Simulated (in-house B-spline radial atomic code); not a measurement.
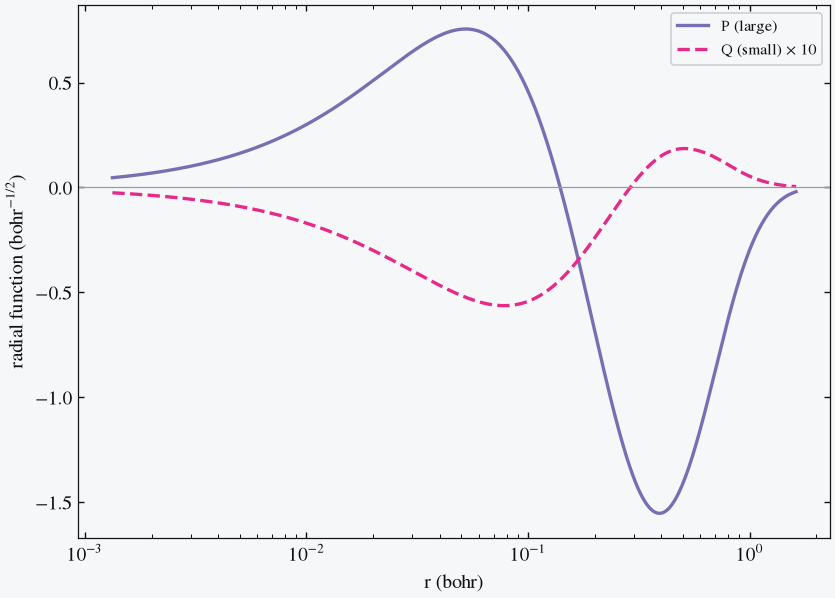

System: the P⁹⁺ ion, configuration [He] 2s2 2p2 (open shells shared over both j by 2j + 1). All numbers are computed, not measured: Dirac-Coulomb wB97X, spherical density, exact exchange averaged over the configuration, Fermi nucleus, basis-set limit (an in-house B-spline radial code).

The plot shows the large and small radial components of one occupied spinor.

Question: Which spinor (n, l, j) is it?

Answer: It is 2s1/2. The spinor has κ = −1: the large component has l = 0 and 1 radial node (r = 0.140 bohr), the small one has l = 1. The small component carries 0.053 % of the norm; ⟨r⟩ = 0.463 bohr and the eigenvalue is −441.1 eV. The nodes of P give n − l − 1 and its extent picks the shell; Q has as many nodes as P for κ < 0 and one more for κ > 0.

Time and hardware: the calculation behind this took 1.3 s of wall time on one thread (processor not recorded).
